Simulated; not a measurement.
# A hop: V_H in MgH₂

An H vacancy in MgH₂ (Pbcn), in a supercell of 96 atoms with charge +1. A path for an H atom between two relaxed sites was found by the nudged elastic band method with three images, the highest of which climbs to the saddle (PBEsol). Points are images; the line only guides the eye.

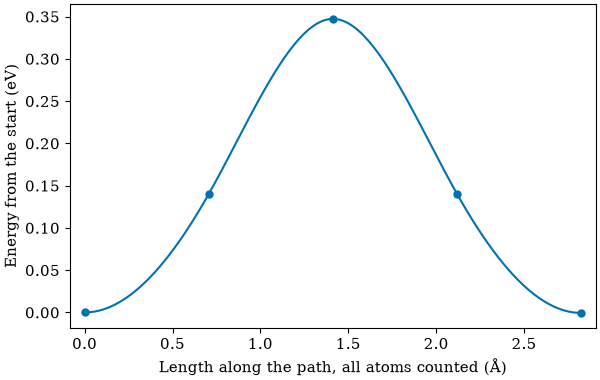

The barrier is 0.35 eV, the same both ways to within 0.01 eV. At the highest image the moving H atom is 1.98 Å from its nearest neighbour, a Mg atom, against 1.92 Å at the start. With an assumed attempt frequency of 10¹³ per second, that means about 6.5 × 10¹⁰ hops per second at 800 K. No image-charge correction is applied; it largely cancels along a path at fixed charge. Whether MgH₂ takes this structure at room conditions isn't tested here.

Values given without a source come from calculations.

Measured cost: 5.8 s on 1 × NVIDIA GB200 (shared by up to 2 runs) with 32 threads of Arm Neoverse V2, shared host (nudged elastic band, PBEsol, Mg32H63, 95 atoms, charge +1, k-mesh 1×1×1, cutoff 420 eV).
